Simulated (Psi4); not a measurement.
**M06-2X/def2-SVPD run of C3H4 (propyne)**

Aim: the vertical ionisation energy of C3H4 (propyne) at M06-2X/def2-SVPD, from 2 runs. 

The results are computed with Psi4 1.11.

**Experimental background.**

From NIST CCCBDB, for the gas: dipole moment 0.78 D.

How close the calculation comes is told below.

## (1) Starting point

The species is C3H4 (7 atoms), meant as a singlet with charge 0. SMILES: `C#CC`. The coordinates come from a PBE0-D4/def2-TZVP relaxation.

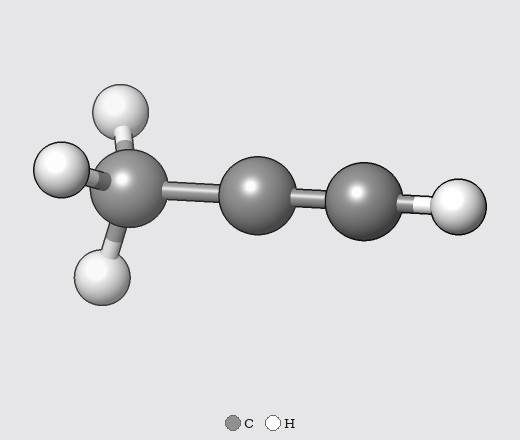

The structure, seen from a chosen angle (carbon grey, hydrogen white).

## (2) A single-point energy at M06-2X/def2-SVPD

c3h4.dat

```
memory 2200 mb

molecule molecule1 {
  0 1
  C     -1.347190    -0.669570    -0.791960
  C     -0.396330    -0.196990    -0.233110
  C      0.752130     0.373790     0.442180
  H     -2.190260    -1.088470    -1.287720
  H      1.261230     1.096880    -0.199350
  H      0.449670     0.887820     1.357540
  H      1.470770    -0.403460     0.712420
  symmetry c1
  no_reorient
  no_com
}

set globals {
  basis                def2-SVPD
  puream               true
  e_convergence        1e-09
  d_convergence        1e-08
  scf_type             pk
  dft_radial_points    99
  dft_spherical_points 590
}

result, w = energy("m06-2x", return_wfn=True)
```

Command:

```
$ psi4 c3h4.dat c3h4.out -n 1
```

c3h4.out:

```text
[...]
  Running in c1 symmetry.
[...]
  Nuclear repulsion =   58.945343781628985
[...]
  Multiplicity = 1
[...]
  Nalpha       = 11
  Nbeta        = 11
[...]
    Number of basis functions: 92
[...]
   @RKS iter   1:  -116.35303610138382   -4.88416e-01   5.74048e-03 DIIS/ADIIS
[...]
   @RKS iter  10:  -116.51095572345697   -2.92744e-12   1.80358e-09 DIIS
[...]
    Orbital Energies [Eh]
    ---------------------
    Doubly Occupied:
       1A    -10.573544     2A    -10.555001     3A    -10.541183
       4A     -0.871523     5A     -0.784065     6A     -0.596877
       7A     -0.520668     8A     -0.501097     9A     -0.501096
      10A     -0.330996    11A     -0.330995
[...]
  @RKS Final Energy:  -116.51095572345697
   => Energetics <=
    Nuclear Repulsion Energy =             58.9453437816289849
    One-Electron Energy =                -271.7397014188775302
    Two-Electron Energy =                 104.7786226480845500
    DFT Exchange-Correlation Energy =      -8.4952207342929889
    Empirical Dispersion Energy =           0.0000000000000000
    VV10 Nonlocal Energy =                  0.0000000000000000
    Total Energy =                       -116.5109557234569735
[...]
 Multipole Moments:
 ------------------------------------------------------------------------------------
     Multipole            Electronic (a.u.)      Nuclear  (a.u.)        Total (a.u.)
 ------------------------------------------------------------------------------------
 L = 1.  Multiply by 2.5417464519 to convert [e a0] to [Debye]
 Dipole X            :          9.6109603           -9.3672401            0.2437202
 Dipole Y            :          4.7771726           -4.6560017            0.1211709
 Dipole Z            :          5.6507871           -5.5075123            0.1432748
 Magnitude           :                                                    0.3075867
[...]
```

Wall time 21 s (1 thread of Intel Xeon 6975P-C (Granite Rapids), shared host); peak memory 1.2 GiB.

## (3) The doublet cation: energy and gradient at UM06-2X/def2-SVPD

calc.in

```
memory 2200 mb

molecule {
  1 2
  C     -1.347190    -0.669570    -0.791960
  C     -0.396330    -0.196990    -0.233110
  C      0.752130     0.373790     0.442180
  H     -2.190260    -1.088470    -1.287720
  H      1.261230     1.096880    -0.199350
  H      0.449670     0.887820     1.357540
  H      1.470770    -0.403460     0.712420
  units angstrom
  symmetry c1
}

set basis def2-SVPD
set reference uks
set puream true
set e_convergence 1e-09
set d_convergence 1e-08
set scf_type pk
set dft_radial_points 99
set dft_spherical_points 590
set maxiter 100

e = gradient("m06-2x")
```

Command:

```
$ psi4 calc.in calc.out -n 1
```

calc.out:

```text
[...]
  Running in c1 symmetry.
[...]
  Nuclear repulsion =   58.945343781628985
[...]
  Multiplicity = 2
[...]
  Nalpha       = 11
  Nbeta        = 10
[...]
    Number of basis functions: 92
[...]
   @UKS iter   1:  -116.06400945225522   -1.99389e-01   3.70629e-03 DIIS/ADIIS
[...]
   @UKS iter  40:  -116.12682887102305   -6.67910e-13   3.03902e-09 DIIS
[...]
   @S^2 Observed:                7.527145096E-01
[...]
    Orbital Energies [Eh]
    ---------------------
    Alpha Occupied:
       1A    -10.907179     2A    -10.895405     3A    -10.813648
       4A     -1.198895     5A     -1.074506     6A     -0.895601
       7A     -0.795663     8A     -0.763086     9A     -0.749442
      10A     -0.662386    11A     -0.642046
    Alpha Virtual:
      12A     -0.213960    13A     -0.196365    14A     -0.140028
      15A     -0.103761    16A     -0.082141    17A     -0.036289
      18A     -0.033535    19A     -0.014982    20A     -0.014404
      21A     -0.013355    22A      0.012625    23A      0.021452
      24A      0.021542    25A      0.085637    26A      0.085744
[...]
  @UKS Final Energy:  -116.12682887102305
   => Energetics <=
    Nuclear Repulsion Energy =             58.9453437816289849
    One-Electron Energy =                -265.3139636127839367
    Two-Electron Energy =                  98.5704578093625798
    DFT Exchange-Correlation Energy =      -8.3286668492306912
    Empirical Dispersion Energy =           0.0000000000000000
    VV10 Nonlocal Energy =                  0.0000000000000000
    Total Energy =                       -116.1268288710230507
[...]
 Multipole Moments:
 ------------------------------------------------------------------------------------
     Multipole            Electronic (a.u.)      Nuclear  (a.u.)        Total (a.u.)
 ------------------------------------------------------------------------------------
 L = 1.  Multiply by 2.5417464519 to convert [e a0] to [Debye]
 Dipole X            :         -2.2475126            1.9502263           -0.2972862
 Dipole Y            :         -1.0984241            0.9693508           -0.1290733
 Dipole Z            :         -1.2855488            1.1466301           -0.1389188
 Magnitude           :                                                    0.3526151
[...]
  -Total Gradient:
     Atom            X                  Y                   Z
    ------   -----------------  -----------------  -----------------
       1        0.073579643526     0.036419544600     0.042969317212
       2       -0.100593943165    -0.051448277328    -0.061921792672
       3        0.005576236139     0.012514578863     0.021970528567
       4        0.012510855399     0.006231031740     0.007373532071
       5        0.002064572824    -0.006790061203     0.003774337675
       6        0.006774226600    -0.004116078134    -0.009229850284
       7        0.000093183162     0.007194069190    -0.004932317123
[...]
```

Run time: 1.9 min. Hardware: 1 thread of Intel Xeon 6975P-C (Granite Rapids), shared host; peak memory 1.2 GiB.

## (4) What came out

Level: M06-2X/def2-SVPD.

| quantity | value |
| --- | --- |
| singlet C3H4: total energy | -116.51096 Eh |
| singlet C3H4: dipole moment | 0.78 D |
| singlet C3H4: HOMO energy | -9.01 eV |
| singlet C3H4: LUMO energy | 1.03 eV |
| singlet C3H4: HOMO–LUMO gap | 10.04 eV |
| doublet cation: total energy | -116.12683 Eh |
| doublet cation: HOMO energy (highest over α and β) | -16.96 eV |
| doublet cation: LUMO energy (lowest over α and β) | -11.66 eV |
| doublet cation: ⟨S²⟩ | 0.753 |
| doublet cation: largest force on an atom | 6.625 eV/Å |
| vertical ionisation energy (to the doublet cation) | 10.453 eV |

What this shows: The vertical ionisation energy comes to 10.45 eV (241 kcal/mol). The negative HOMO energy of the first species, 9.01 eV, lies 1.45 eV below that difference. At M06-2X/def2-SVPD: The measured dipole moment is 0.78 D (NIST CCCBDB); the computed value is within 0.01 D.
